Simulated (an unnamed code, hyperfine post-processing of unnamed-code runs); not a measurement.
# Reading the 23Na spectrum of NaCrGe2O6

Calculated values: DFT, PBEsol+U, plane-wave PAW, default files (PAW set soft_2), collinear spin, scalar-relativistic (unnamed code), contact and point-dipole shifts scaled to 320 K with Θ = 0 K (a pure Curie law); spin-only moments, above the ordering temperature.

```xyz
20
Lattice="4.9576 -4.4220 0.0000 4.9576 4.4220 0.0000 -1.6461 0.0000 5.2054" Properties=species:S:1:pos:R:3 pbc="T T T"
Ge    2.5057   -0.8595    1.1726
Ge    6.5864   -0.8595    1.4301
Ge    5.7634    0.8595    4.0328
Ge    1.6826    0.8595    3.7753
Cr    4.5460   -3.6482    1.3014
Cr    3.7230    3.6482    3.9041
Na    3.7230   -1.7335    3.9041
Na    4.5460    1.7335    1.3014
O     3.6156   -0.1332    0.0178
O     5.4764   -0.1332    2.5849
O     4.6534    0.1332    5.1876
O     2.7926    0.1332    2.6205
O     3.0377   -2.4413    1.6270
O     6.0544   -2.4413    0.9757
O     5.2313    2.4413    3.5784
O     2.2147    2.4413    4.2297
O     0.8180   -0.7337    0.6706
O     8.2741   -0.7337    1.9321
O     7.4511    0.7337    4.5348
O    -0.0051    0.7337    3.2733
```

23Na MAS at 7.05 T (79.4 MHz), 40 kHz, 320 K; contact and dipolar shift alone, no orbital or quadrupolar part; lines under 1.5 % of the strongest are left out. Lines of the NMR spectrum (strongest = 100):

| position (ppm) | intensity |
| --- | --- |
| 364.7 | 1.5 |
| 868.2 | 6.6 |
| 1371.7 | 100 |
| 1875.2 | 8.3 |

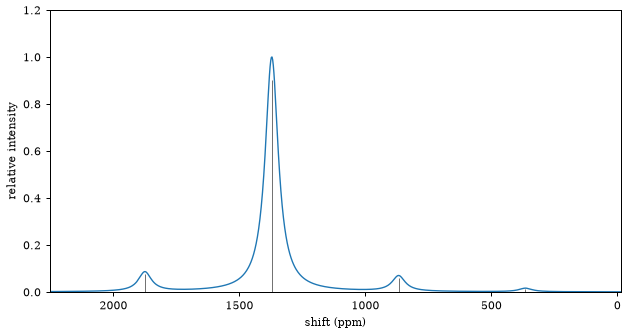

The NMR spectrum, broadened with Lorentzians of width 63 ppm; bars mark the lines.

**Question.** Which lines are isotropic ones rather than spinning sidebands, and which Na atoms give them?

Sidebands are spaced by 503 ppm (the spinning rate over the resonance of 79.4 MHz). An isotropic line need not be the tallest: it is the area-weighted centre of its own family of sidebands, and the one that stays put when the rate is changed. Isotropic shifts: 1372 ppm for atom 7 and the 1 atom equivalent to it (3 Cr through links of 97 to 102° (6)), reduced anisotropy -503 ppm.

Cost of the run (unnamed code, SCF and fields at the nuclei, PBEsol+U, spin-polarised, NaCrGe2O6, 20 atoms, k-mesh 4×4×5, cutoff 420 eV): 17 s of wall time on 4 threads of Intel Xeon 6975P-C (Granite Rapids), shared host.

[Logs are printed without paths, hosts, clocks, repeated set-up lines and the standing remarks that a program may print on its own settings, such as how far it seeks lower states.]

[Hosts, paths, dates, database ids (printed as entryN), source tags and the programs' standing remarks are cut or masked in the printed files.]
